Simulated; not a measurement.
# Counting the atoms in a cell of LuGa₅Co

LuGa₅Co (space group P4/mmm, No. 123), with a = 4.117 Å and c = 6.637 Å. This is the relaxed structure, by PBEsol.

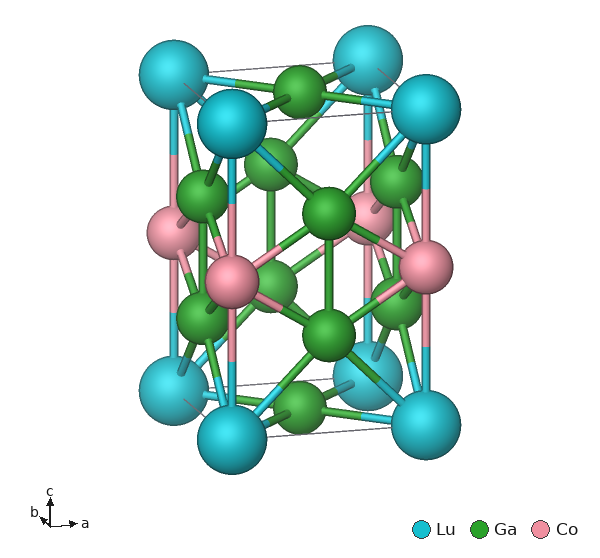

An atom on a face belongs half to this cell, one on an edge a quarter and one at a corner an eighth, since the neighbouring cells share it. That gives:

```
element        place  drawn  share of each  atoms
     Lu  at a corner      8            1/8      1
     Ga    on a face     10            1/2      5
     Co   on an edge      4            1/4      1
```

So the cell holds 1 Lu, 5 Ga and 1 Co, which is one formula unit of LuGa₅Co.

Its volume is 112.51 Å³ and the atoms in it weigh 582.51 u, so the density is 582.51 × 1.6605 / 112.51 = 8.60 g/cm³.

Run time: 11 min on 4 threads of Arm Neoverse V1, shared host (cell relaxation, PBEsol, spin-orbit, LuGa5Co, 7 atoms, k-mesh 8×8×6, cutoff 420 eV).
